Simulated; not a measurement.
# LiMg: from the listed structure to its properties

The task, for LiMg: relax cell and atoms, compute bands, density of states and charges and measure the bulk modulus from energies at several volumes.

Computed with an electronic-structure code (DFT r2SCAN, scalar-relativistic, plane waves, PAW, unless a step's input says otherwise).

2 further runs of the same task are left out: 2 that didn't finish.

## Step 1: The system as given

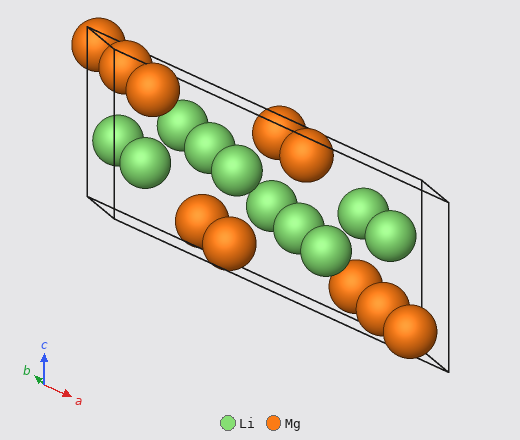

The starting structure, seen slightly off an axis (lithium green, magnesium orange). 1×2×1 cells are drawn. The cell drawn here is the conventional one.

Coordinates:

```
Li Mg
1.0
     5.43939   -1.68770    0.00000
     5.43939    1.68770    0.00000
    -2.19295    0.00000    4.38128
Li Mg
2 2
Direct
  0.36670 0.36670 0.61646
  0.63330 0.63330 0.38354
  0.11540 0.11540 0.86455
  0.88460 0.88460 0.13545
```

Source of the structure: the Materials Project (structure only).

## Step 2: A first look at the start

input.yaml

```yaml
crystal:
  lattice:
    - [5.4393948285, -1.68769688, 0.0]
    - [5.4393948285, 1.68769688, 0.0]
    - [-2.19295431, 0.0, 4.3812798457]
  atoms:
    - { symbol: Li, position: [0.36670052, 0.36670052, 0.61645881] }
    - { symbol: Li, position: [0.63329948, 0.63329948, 0.38354119] }
    - { symbol: Mg, position: [0.11539562, 0.11539562, 0.86454547] }
    - { symbol: Mg, position: [0.88460438, 0.88460438, 0.13545453] }
basis:
  ecutwfc: 500
kpoints:
  mp_grid: { grid: [6, 6, 4] }
hamiltonian:
  xc: r2scan
scf:
  occupations: { method: gaussian, width: 0.1 }
output:
  forces: true
  stress: true
  eigenvalues: true
```

Command:

```console
> dft run input.yaml --threads 1 --pin off --max-ram 2560MiB --backend cpu --events-out ev --progress --plain --runs-dir out
```

The log of the run, cut to the lines that bear on the results:

```text
[...]
SCF converged after 6 iterations
Free energy (F): -4263.255802 eV
[...]
E sigma→0 (E₀):  -4263.247979 eV
Entropy (-TS):   -0.015648 eV (-3.912 meV/atom)
Fermi energy:    3.797030 eV
[...]
--- Forces (eV/Å), atoms counted from 1 ---
  atom   1  Li    -0.02103065     0.00000000    -0.00167179
  atom   2  Li     0.02103065    -0.00000000     0.00167179
  atom   3  Mg     0.02750760     0.00000000     0.02118829
  atom   4  Mg    -0.02750760    -0.00000000    -0.02118829
[...]
--- Stress (GPa, compression-positive) ---
        0.503314       0.000000      -0.159222
        0.000000       0.341494       0.000000
       -0.159222       0.000000       0.398839
  P = ⅓ Tr σ = 0.4145 GPa (4.145 kbar)
--- Band table (eV; the first three rows and the last of 47) ---
  k-point 0: bands = ["-75.0455", "-75.0436", "-43.9497", "-43.9336", "-40.1492", "-40.1428", "-40.1419", "-40.1393", "-40.1376", "-40.1290", "-2.2872", "3.0475", "4.5373", "4.6531", "4.7045", "6.3269", "6.5384"]
[...]
```

Wall time 11 s (1 thread of Arm Neoverse V1, shared host); peak memory 0.68 GiB.

Read-out: pressure 0.4 GPa, largest force 0.03 eV/Å, gap on this mesh none (metal). The gap decides the next run's mesh: 14×14×10 points.

## Step 3: Full relaxation

input.yaml: that of step 2 with these lines changed.

```diff
@@ -13,3 +13,3 @@
 kpoints:
-  mp_grid: { grid: [6, 6, 4] }
+  mp_grid: { grid: [14, 14, 10] }
 hamiltonian:
@@ -22 +22,10 @@
   eigenvalues: true
+  write_density: true
+  write_potential: true
+  elf: true
+  volumetric_format: npy
+relax:
+  adjacent_minimum: "off"
+  f_tol: 0.005
+  max_steps: 80
+  cell: { stress_tol: 0.05 }
```

Command:

```console
> dft run input.yaml --threads 1 --pin off --max-ram 2560MiB --backend cpu --events-out ev --progress --plain --runs-dir out
```

The log of the run:

```text
Warning: RAYON_NUM_THREADS=1 ignored (pool sized by the plan → 1); use --threads N
Engine: dft, aarch64-unknown-linux-gnu
Pseudopotentials: kind: paw
Pseudopotential: Li, paw, valence charge 3, recommended cutoff 500 eV (meta_gga), Li.paw
Pseudopotential: Mg, paw, valence charge 10, recommended cutoff 500 eV (meta_gga), Mg.paw
Functional definition: r2SCAN
  parameter k0 = 0.174
  parameter k1 = 0.065
  parameter a1 = 4.9479
  exchange = r2scan_x(k0 = k0, k1 = k1, a1 = a1)
  correlation = r2scan_c
Crystal: 4 atoms, lattice volume = 80.441 Å³
Basis set: ecut = 500 eV, 2049 PW (Γ), exchange–correlation on 180×180×144 points (64 copies of the dense FFT grid, shifted against one another)
Bands: 17, of which v1, the nominal top of the filled ones, is band 13 counted from 1 (12 counted from 0)
Symmetry: 4 space group operations
Space group: C2/m (ITA 12), of the structure as read, at distance tolerance 4.3e-5 Å
k-points: 534 of 1960
Non-local potential: Li, projectors of the file, l = 0: 3, l = 1: 2, l = 2: 1
Non-local potential: Mg, projectors of the file, l = 0: 3, l = 1: 2, l = 2: 1
PAW form: soft (Blöchl's): semilocal exchange-correlation on the pseudo side does not see the compensation charge
PAW frozen core: Mg, regenerated for the run's functional (the file was generated under x = pbe(κ = 0.804, μ = 0.2195149727645171), c = pbe(β = 0.06672455060314922))
PAW one-centre angular grid: Li, 302 points (default); XC on 327 of its mesh's 2665 points in the sphere
PAW one-centre angular grid: Mg, 302 points (default); XC on 224 Gauss nodes
Initial density: superposition of atomic densities (neutral atoms: chi_scale 0, normalization atom), corrected by the library's trained network
Initial wavefunctions: pseudopotential atomic-orbital guess
Functional: x = r2scan, c = r2scan; τ floored in thin density (d = 2e-4 eV/Å³)
SCF iter   1: F=—  HF=-4263.280082 eV  |F-HF|=—  |Δ(HF+E_count)|=         —  Δρ=5.78e-3  dr2=8.81e-3  dr2_τ=1.82e-3  ethr=1.77e-3  ⟨swp⟩=4.7  Hψ=42718  notcnv=0
preconditioner: auto → Kerker (q_TF=auto, 2.260 Å⁻¹)  [metal: Δε(μ)=0.000 eV  Ē_g=5.290 eV  σ=0.100 eV  W_gap=0.00  n_scr=10 (ndim 8)  ℏωp=10.1 eV  f_vac=0.000  D(μ)=1.66/eV (n_scr^D=6)]
SCF iter   2: F=—  HF=-4263.291256 eV  |F-HF|=—  |Δ(HF+E_count)|=   1.12e-2  Δρ=2.52e-3  dr2=2.56e-3  dr2_τ=6.70e-5  ethr=3.39e-5  ⟨swp⟩=2.0  Hψ=22406  notcnv=0  defer=22
SCF iter   3: F=—  HF=-4263.291761 eV  |F-HF|=—  |Δ(HF+E_count)|=   5.04e-4  Δρ=7.04e-4  dr2=4.99e-4  dr2_τ=9.06e-6  ethr=9.84e-6  ⟨swp⟩=2.0  Hψ=16018  notcnv=0  defer=22
SCF iter   4: F=—  HF=-4263.291887 eV  |F-HF|=—  |Δ(HF+E_count)|=   1.27e-4  Δρ=1.73e-4  dr2=5.20e-5  dr2_τ=1.92e-7  ethr=1.92e-6  ⟨swp⟩=1.1  Hψ=9134  notcnv=0  defer=22
SCF iter   5: F=—  HF=-4263.291892 eV  |F-HF|=—  |Δ(HF+E_count)|=   4.76e-6  Δρ=4.27e-5  dr2=1.45e-6  dr2_τ=3.55e-8  ethr=2.00e-7  ⟨swp⟩=2.0  Hψ=10686  notcnv=0  defer=22
SCF iter   6: F=—  HF=-4263.291893 eV  |F-HF|=—  |Δ(HF+E_count)|=   6.61e-7  Δρ=9.54e-6  dr2=1.01e-7  dr2_τ=6.18e-10  ethr=5.58e-9  ⟨swp⟩=2.9  Hψ=16082  notcnv=0  defer=22
SCF iter   7: F=-4263.291893 eV  HF=-4263.291893 eV  |F-HF|=2.02e-10  |Δ(HF+E_count)|=   1.11e-8  Δρ=1.62e-6  dr2=1.67e-9  dr2_τ=6.45e-11  ethr=3.85e-10  ⟨swp⟩=7.4  Hψ=49037  notcnv=0
SCF 1 converged in 7 iterations: F = -4263.291893 eV  dr2 = 1.67e-9
relax step   1: F+E_penalty+E_count = -4263.29189257 eV  Δ(F+E_penalty+E_count) = +0.000e0 eV  max|allowed force component| = 3.086e-2 eV/Å  Δτ_max = 0.0000 Å  P = +0.378 GPa  Ω = 80.441 Å³  (7 SCF iters, dr2 threshold 1.00e-7 eV, accepted)
Crystal: 4 atoms, lattice volume = 81.629 Å³
Basis set: ecut = 500 eV, 2081 PW (Γ), exchange–correlation on 180×180×144 points (64 copies of the dense FFT grid, shifted against one another)
Initial density: handed on by an earlier stage of this run
Initial wavefunctions: those handed on with the density
iter 1 solved again at ethr=4.85e-6 eV; its pass at ethr=3.10e-3 eV (dr2=1.26e-3 eV) is discarded
SCF iter   1: F=—  HF=-4263.287943 eV  |F-HF|=—  |Δ(HF+E_count)|=         —  Δρ=5.89e-4  dr2=1.24e-3  dr2_τ=2.54e-3  ethr=4.85e-6  ⟨swp⟩=1.9  Hψ=56056  notcnv=0
preconditioner: auto → Kerker (q_TF=auto, 2.255 Å⁻¹)  [metal: Δε(μ)=0.006 eV  Ē_g=5.249 eV  σ=0.100 eV  W_gap=0.04  n_scr=14 (ndim 8)  ℏωp=10.1 eV  f_vac=0.000  D(μ)=1.67/eV (n_scr^D=6)]
SCF iter   2: F=—  HF=-4263.293673 eV  |F-HF|=—  |Δ(HF+E_count)|=   5.73e-3  Δρ=4.25e-4  dr2=5.80e-4  dr2_τ=9.72e-7  ethr=4.78e-6  ⟨swp⟩=2.0  Hψ=16065  notcnv=0
SCF iter   3: F=—  HF=-4263.293478 eV  |F-HF|=—  |Δ(HF+E_count)|=   1.95e-4  Δρ=1.30e-4  dr2=2.12e-5  dr2_τ=1.28e-6  ethr=2.23e-6  ⟨swp⟩=2.0  Hψ=10226  notcnv=0
SCF iter   4: F=—  HF=-4263.293497 eV  |F-HF|=—  |Δ(HF+E_count)|=   1.90e-5  Δρ=6.12e-5  dr2=1.56e-6  dr2_τ=4.85e-8  ethr=8.14e-8  ⟨swp⟩=2.4  Hψ=12621  notcnv=0
SCF iter   5: F=-4263.293498 eV  HF=-4263.293498 eV  |F-HF|=7.57e-8  |Δ(HF+E_count)|=   7.76e-7  Δρ=1.73e-5  dr2=1.86e-7  dr2_τ=3.42e-9  ethr=1.54e-9  ⟨swp⟩=9.7  Hψ=66028  notcnv=0
SCF 2 converged in 5 iterations: F = -4263.293498 eV  dr2 = 1.86e-7
  Residual-converged pass: ⟨swp⟩=1.0  Hψ=11214  notcnv=0  max |occ|·‖R‖ = 7.1e-9 eV (tolerance 1.0e-8 eV)  dr2=1.86e-7  dr2_τ=3.42e-9  dr2_onsite=2.94e-8  max |Δocc| = 2.0e-10
relax step   2: F+E_penalty+E_count = -4263.29349795 eV  Δ(F+E_penalty+E_count) = -1.605e-3 eV  max|allowed force component| = 3.418e-2 eV/Å  Δτ_max = 0.0144 Å  P = -0.029 GPa  Ω = 81.629 Å³  energy of the carried Pulay correction = -1.465e-4 eV  (5 SCF iters, dr2 threshold 4.00e-7 eV, accepted)
Crystal: 4 atoms, lattice volume = 81.666 Å³
Basis set: ecut = 500 eV, 2079 PW (Γ), exchange–correlation on 180×180×144 points (64 copies of the dense FFT grid, shifted against one another)
iter 1 solved again at ethr=1.81e-6 eV; its pass at ethr=3.10e-3 eV (dr2=4.70e-4 eV) is discarded
SCF iter   1: F=—  HF=-4263.293423 eV  |F-HF|=—  |Δ(HF+E_count)|=         —  Δρ=3.54e-4  dr2=4.70e-4  dr2_τ=3.17e-4  ethr=1.81e-6  ⟨swp⟩=2.6  Hψ=52100  notcnv=0
preconditioner: auto → Kerker (q_TF=auto, 2.254 Å⁻¹)  [metal: Δε(μ)=0.006 eV  Ē_g=5.249 eV  σ=0.100 eV  W_gap=0.03  n_scr=14 (ndim 8)  ℏωp=10.1 eV  f_vac=0.000  D(μ)=1.72/eV (n_scr^D=6)]
SCF iter   2: F=—  HF=-4263.294293 eV  |F-HF|=—  |Δ(HF+E_count)|=   8.70e-4  Δρ=2.46e-4  dr2=2.34e-4  dr2_τ=3.98e-7  ethr=1.81e-6  ⟨swp⟩=2.0  Hψ=14847  notcnv=0
SCF iter   3: F=—  HF=-4263.294213 eV  |F-HF|=—  |Δ(HF+E_count)|=   8.04e-5  Δρ=5.65e-5  dr2=6.94e-6  dr2_τ=3.68e-7  ethr=8.98e-7  ⟨swp⟩=1.9  Hψ=10184  notcnv=0
SCF iter   4: F=—  HF=-4263.294228 eV  |F-HF|=—  |Δ(HF+E_count)|=   1.51e-5  Δρ=2.61e-5  dr2=2.52e-7  dr2_τ=1.51e-8  ethr=2.67e-8  ⟨swp⟩=2.0  Hψ=10532  notcnv=0
SCF iter   5: F=-4263.294228 eV  HF=-4263.294228 eV  |F-HF|=4.53e-9  |Δ(HF+E_count)|=   2.16e-7  Δρ=4.12e-6  dr2=1.75e-8  dr2_τ=2.43e-10  ethr=2.81e-10  ⟨swp⟩=8.7  Hψ=58693  notcnv=0
SCF 3 converged in 5 iterations: F = -4263.294228 eV  dr2 = 1.75e-8
relax step   3: F+E_penalty+E_count = -4263.29422795 eV  Δ(F+E_penalty+E_count) = -7.300e-4 eV  max|allowed force component| = 3.241e-3 eV/Å  Δτ_max = 0.0102 Å  P = -0.031 GPa  Ω = 81.666 Å³  energy of the carried Pulay correction = -1.510e-4 eV  (5 SCF iters, dr2 threshold 7.30e-8 eV, accepted)
Crystal: 4 atoms, lattice volume = 81.628 Å³
Basis set: ecut = 500 eV, 2087 PW (Γ), exchange–correlation on 180×180×144 points (64 copies of the dense FFT grid, shifted against one another)
iter 1 solved again at ethr=5.99e-8 eV; its pass at ethr=3.10e-3 eV (dr2=1.56e-5 eV) is discarded
SCF iter   1: F=—  HF=-4263.294324 eV  |F-HF|=—  |Δ(HF+E_count)|=         —  Δρ=7.73e-5  dr2=1.55e-5  dr2_τ=2.39e-5  ethr=5.99e-8  ⟨swp⟩=3.0  Hψ=56610  notcnv=0
preconditioner: auto → Kerker (q_TF=auto, 2.255 Å⁻¹)  [metal: Δε(μ)=0.006 eV  Ē_g=5.250 eV  σ=0.100 eV  W_gap=0.04  n_scr=14 (ndim 8)  ℏωp=10.1 eV  f_vac=0.000  D(μ)=1.73/eV (n_scr^D=10)]
SCF iter   2: F=—  HF=-4263.294422 eV  |F-HF|=—  |Δ(HF+E_count)|=   9.85e-5  Δρ=5.61e-5  dr2=8.23e-6  dr2_τ=3.59e-8  ethr=5.97e-8  ⟨swp⟩=2.0  Hψ=16072  notcnv=0
SCF iter   3: F=—  HF=-4263.294420 eV  |F-HF|=—  |Δ(HF+E_count)|=   2.24e-6  Δρ=9.88e-6  dr2=6.10e-8  dr2_τ=3.64e-8  ethr=3.16e-8  ⟨swp⟩=2.0  Hψ=10550  notcnv=0
SCF iter   4: F=-4263.294420 eV  HF=-4263.294420 eV  |F-HF|=2.86e-8  |Δ(HF+E_count)|=   2.64e-7  Δρ=5.73e-6  dr2=1.91e-8  dr2_τ=1.07e-9  ethr=1.25e-10  ⟨swp⟩=8.2  Hψ=57651  notcnv=0
SCF 4 converged in 4 iterations: F = -4263.294420 eV  dr2 = 1.91e-8
relax step   4: F+E_penalty+E_count = -4263.29442033 eV  Δ(F+E_penalty+E_count) = -1.924e-4 eV  max|allowed force component| = 4.383e-3 eV/Å  Δτ_max = 0.0025 Å  P = -0.016 GPa  Ω = 81.628 Å³  energy of the carried Pulay correction = -1.463e-4 eV  (4 SCF iters, dr2 threshold 3.26e-8 eV, accepted)
Crystal: 4 atoms, lattice volume = 81.595 Å³
iter 1 solved again at ethr=6.10e-8 eV; its pass at ethr=3.10e-3 eV (dr2=1.59e-5 eV) is discarded
SCF iter   1: F=—  HF=-4263.294173 eV  |F-HF|=—  |Δ(HF+E_count)|=         —  Δρ=1.06e-4  dr2=1.60e-5  dr2_τ=1.17e-4  ethr=6.10e-8  ⟨swp⟩=3.0  Hψ=58812  notcnv=0
preconditioner: auto → Kerker (q_TF=auto, 2.255 Å⁻¹)  [metal: Δε(μ)=0.003 eV  Ē_g=5.250 eV  σ=0.100 eV  W_gap=0.02  n_scr=14 (ndim 8)  ℏωp=10.1 eV  f_vac=0.000  D(μ)=1.75/eV (n_scr^D=10)]
SCF iter   2: F=—  HF=-4263.294565 eV  |F-HF|=—  |Δ(HF+E_count)|=   3.92e-4  Δρ=8.53e-5  dr2=1.12e-5  dr2_τ=9.48e-8  ethr=6.10e-8  ⟨swp⟩=2.0  Hψ=16129  notcnv=0
SCF iter   3: F=—  HF=-4263.294579 eV  |F-HF|=—  |Δ(HF+E_count)|=   1.43e-5  Δρ=2.53e-5  dr2=9.49e-7  dr2_τ=4.80e-8  ethr=4.31e-8  ⟨swp⟩=2.0  Hψ=10348  notcnv=0
SCF iter   4: F=—  HF=-4263.294579 eV  |F-HF|=—  |Δ(HF+E_count)|=   8.78e-8  Δρ=1.45e-5  dr2=8.66e-8  dr2_τ=3.77e-9  ethr=3.65e-9  ⟨swp⟩=2.0  Hψ=10615  notcnv=0
SCF iter   5: F=—  HF=-4263.294579 eV  |F-HF|=—  |Δ(HF+E_count)|=   9.81e-8  Δρ=5.19e-6  dr2=1.78e-8  dr2_τ=3.59e-10  ethr=3.33e-10  ⟨swp⟩=2.0  Hψ=10848  notcnv=0
SCF iter   6: F=-4263.294580 eV  HF=-4263.294580 eV  |F-HF|=1.65e-9  |Δ(HF+E_count)|=   1.59e-8  Δρ=1.75e-6  dr2=2.44e-9  dr2_τ=4.66e-11  ethr=4.49e-11  ⟨swp⟩=7.0  Hψ=45379  notcnv=0
SCF 5 converged in 6 iterations: F = -4263.294580 eV  dr2 = 2.44e-9
relax step   5: F+E_penalty+E_count = -4263.29457951 eV  Δ(F+E_penalty+E_count) = -1.592e-4 eV  max|allowed force component| = 3.795e-3 eV/Å  Δτ_max = 0.0033 Å  P = -0.007 GPa  Ω = 81.595 Å³  energy of the carried Pulay correction = -1.423e-4 eV  (6 SCF iters, dr2 threshold 1.17e-8 eV, accepted)
Initial wavefunctions: pseudopotential atomic-orbital guess (no wavefunctions were taken with the density)
iter 1 solved again at ethr=1.86e-9 eV; its pass at ethr=3.10e-3 eV (dr2=4.85e-7 eV) is discarded
SCF iter   1: F=—  HF=-4263.294698 eV  |F-HF|=—  |Δ(HF+E_count)|=         —  Δρ=8.20e-5  dr2=1.15e-7  dr2_τ=1.17e-7  ethr=1.86e-9  ⟨swp⟩=3.6  Hψ=70540  notcnv=0
preconditioner: auto → Kerker (q_TF=auto, 2.255 Å⁻¹)  [metal: Δε(μ)=0.001 eV  Ē_g=5.250 eV  σ=0.100 eV  W_gap=0.01  n_scr=14 (ndim 8)  ℏωp=10.1 eV  f_vac=0.000  D(μ)=1.75/eV (n_scr^D=10)]
SCF iter   2: F=—  HF=-4263.294713 eV  |F-HF|=—  |Δ(HF+E_count)|=   1.46e-5  Δρ=4.14e-5  dr2=2.84e-8  dr2_τ=2.31e-7  ethr=4.42e-10  ⟨swp⟩=2.0  Hψ=15061  notcnv=0
SCF iter   3: F=—  HF=-4263.294716 eV  |F-HF|=—  |Δ(HF+E_count)|=   3.42e-6  Δρ=3.21e-6  dr2=6.32e-10  dr2_τ=1.37e-9  ethr=1.09e-10  ⟨swp⟩=2.0  Hψ=16129  notcnv=0
SCF iter   4: F=—  HF=-4263.294716 eV  |F-HF|=—  |Δ(HF+E_count)|=   2.14e-8  Δρ=3.37e-7  dr2=1.19e-10  dr2_τ=2.49e-12  ethr=2.43e-12  ⟨swp⟩=2.0  Hψ=16129  notcnv=0
SCF iter   5: F=-4263.294716 eV  HF=-4263.294716 eV  |F-HF|=0.00e0  |Δ(HF+E_count)|=  3.00e-11  Δρ=7.47e-8  dr2=5.44e-12  dr2_τ=3.09e-13  ethr=1.00e-12  ⟨swp⟩=5.4  Hψ=37437  notcnv=0
SCF 6 converged in 5 iterations: F = -4263.294716 eV  dr2 = 5.44e-12
relax step   6: F+E_penalty+E_count = -4263.29471636 eV  Δ(F+E_penalty+E_count) = -1.369e-4 eV  max|allowed force component| = 3.808e-3 eV/Å  Δτ_max = 0.0000 Å  P = -0.007 GPa  Ω = 81.595 Å³  stress off target by 1.96e-2 GPa  SCF on the basis re-selected at this cell (its energy is not comparable with the rows above)  (5 SCF iters)
basis re-selected at this cell: Δ(F+E_penalty+E_count) = -1.369e-4 eV, ΔP = -0.000 GPa vs the last step (what re-selecting the basis moved, of the pressure what is left beyond the Pulay correction that the steps carried, after the strain that the cell walked since its last selection, with what the two solves' SCF thresholds leave and, on support functions, any second-order correction that the steps lacked; it is no measure of the basis error at this ecutwfc). This SCF's stress stands 1.96e-2 GPa from its target on what of the cell is left free (relax.cell.stress_tol is 5.00e-2 GPa) and its largest allowed force component is 3.81e-3 eV/Å (relax.f_tol is 5.00e-3 eV/Å): within both
SCF converged after 5 iterations
Free energy (F): -4263.294716 eV
Harris-Foulkes:  -4263.294716 eV  (|F-HF|=0.00e0)
Internal energy: -4263.285987 eV  (E = F + TS)
E sigma→0 (E₀):  -4263.290352 eV
Entropy (-TS):   -0.008729 eV (-2.182 meV/atom)
Fermi energy:    3.636256 eV
--- Per-component energies (eV) ---
  E_band       = -951.822521
  E_kinetic    = 191.469080
  E_local      = -3735.891624  (includes V_loc(G=0)·N_el)
  E_nonlocal   = 125.340974
  E_hartree    = 1341.875990
  E_xc         = -72.297007
  E_vxc        = -104.436620  (∫ρ·V_xc dr)
  E_paw        = -636.307391  (= ΣΔE_a)
  E_vpaw       = -118.720864  (= ΣTr[D̂ρ^β])
  E_aug_tail   = -0.000205  (compensation charges beyond the density's cutoff)
  E_vtau       = 6.664815  (kinetic-family band-sum trace: ∫τ·v_τ [+ j·A + Jᵃ·Aᵃ] dr)
  E_ewald      = -1477.423389
  E_core_change = -0.052416  (= ΣΔE_core)
  E_smearing   = -0.008729  (= −TS)
  E_closure    = 0.000000  (closes the sum)
  Σ components = -4263.294716   (vs F -4263.294716, Δ=0.00e0)
--- Forces (eV/Å), atoms counted from 1 ---
  atom   1  Li    -0.00287091     0.00000000     0.00061785
  atom   2  Li     0.00287091    -0.00000000    -0.00061785
  atom   3  Mg     0.00378935     0.00000000     0.00380810
  atom   4  Mg    -0.00378935    -0.00000000    -0.00380810
  max |Σ_I F_I| component: 0.00e0 eV/Å
--- Stress (GPa, compression-positive) ---
       -0.018672       0.000000      -0.003831
        0.000000       0.000654      -0.000000
       -0.003831      -0.000000      -0.004100
  P = ⅓ Tr σ = -0.0074 GPa (-0.074 kbar)
--- Band table (eV; the first three rows and the last of 534) ---
  k-point 0: bands = ["-75.1589", "-75.1570", "-44.0550", "-44.0394", "-40.2615", "-40.2572", "-40.2553", "-40.2538", "-40.2508", "-40.2417", "-2.3287", "3.0390", "4.5578", "4.6380", "4.7039", "6.3046", "6.5025"]
  k-point 1: bands = ["-75.1589", "-75.1570", "-44.0549", "-44.0394", "-40.2614", "-40.2573", "-40.2554", "-40.2538", "-40.2508", "-40.2419", "-2.2581", "2.8841", "3.7581", "4.3052", "5.2111", "6.7251", "7.2791"]
  k-point 2: bands = ["-75.1588", "-75.1571", "-44.0548", "-44.0396", "-40.2612", "-40.2573", "-40.2555", "-40.2536", "-40.2507", "-40.2423", "-2.0485", "2.3182", "3.0387", "3.7704", "5.8783", "7.6862", "8.7020"]
  k-point 533: bands = ["-75.1586", "-75.1573", "-44.0544", "-44.0400", "-40.2607", "-40.2572", "-40.2558", "-40.2530", "-40.2504", "-40.2434", "-1.0147", "0.1657", "2.7551", "2.8456", "8.3571", "9.3836", "10.8857"]
--- Relaxed structure (5 steps of the walk, 5 accepted, 1 SCFs on fresh bases) ---
  F+E_penalty+E_count = -4263.29471636 eV   max|allowed force component| = 3.808e-3 eV/Å   (the final SCF, on the basis selected at the relaxed cell)
  cell:  # Å, volume = 81.5954 Å³
    - [5.445098466118633, -1.718526496667535, -0.0111181675194157]
    - [5.445098466118633, 1.718526496667535, -0.011118167519415703]
    - [-2.2042091686566336, -3.7546966188111135e-18, 4.364370195406633]
  atoms:
    - { symbol: Li, position: [0.366309303698487, 0.366309303698487, 0.6156425905780202] }
    - { symbol: Li, position: [0.633690696301513, 0.633690696301513, 0.38435740942197993] }
    - { symbol: Mg, position: [0.11611284390751443, 0.11611284390751443, 0.8665801921072014] }
    - { symbol: Mg, position: [0.8838871560924857, 0.8838871560924857, 0.1334198078927988] }
```

Run time: 7.2 min. Hardware: 1 thread of Arm Neoverse V1, shared host; peak memory 1.3 GiB.

The steps of the relaxation:

| step | energy from step 1 (eV/cell) | largest force component (eV/Å) | pressure (GPa) | volume (Å³) |
| --- | --- | --- | --- | --- |
| 1 | 0.0000 | 0.0309 | 0.38 | 80.44 |
| 2 | -0.0016 | 0.0342 | -0.03 | 81.63 |
| 3 | -0.0023 | 0.0032 | -0.03 | 81.67 |
| 4 | -0.0025 | 0.0044 | -0.02 | 81.63 |
| 5 | -0.0027 | 0.0038 | -0.01 | 81.60 |
| 6 | -0.0028 | 0.0038 | -0.01 | 81.60 |

Step 1 is the start. Step 6 repeats the geometry before it on a plane-wave basis chosen anew for that cell, so its energy need not be comparable with the rows above.

Lengths and angles in the start's conventional setting:

|  | before | after | change |
| --- | --- | --- | --- |
| a (Å) | 10.879 | 10.890 | +0.1 % |
| b (Å) | 3.375 | 3.437 | +1.8 % |
| c (Å) | 4.899 | 4.889 | -0.2 % |
| β (°) | 116.59 | 116.91 | +0.3 % |
| volume (Å³/atom) | 20.11 | 20.40 | +1.4 % |
| shortest distance (Å) | 2.829 | 2.838 | +0.3 % |
| space group (0.01 Å) | C2/m | C2/m | same |

Forces and stress were held to the start's 4 operations: a distortion of lower symmetry was not tested.

Axes a, b and c in the maps are those of this run's conventional cell (a, b, c = 10.854, 3.437, 4.889 Å).

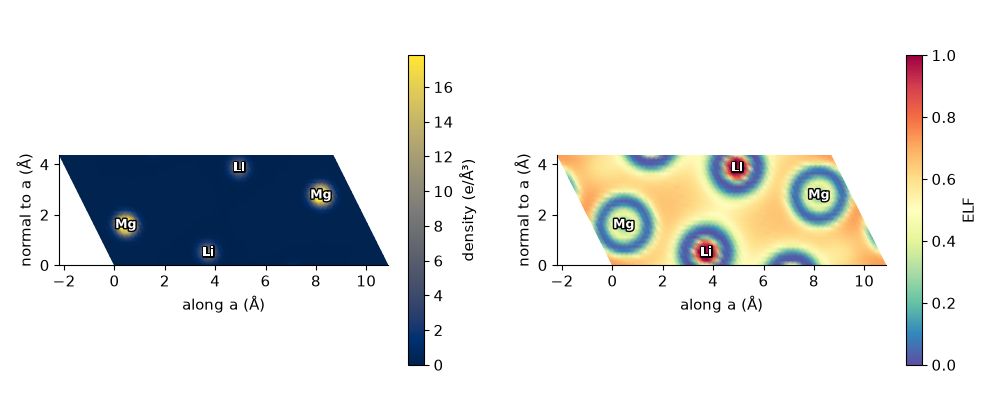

Density (left) and ELF (right) in a lattice plane of the grid's cell (edges 10.85 and 4.89 Å, at 0.000 of the third edge), which holds Li and Mg. Only atoms in the plane are labelled; the density scale stops at 17.83 e/Å³. Both are smooth fields of the valence electrons: close to the nuclei they are not physical.

Maxima of ELF outside the ion cores: 0.73 between the atoms, 1.7 Å from Mg.

(Part 1 of 2 ends here.)
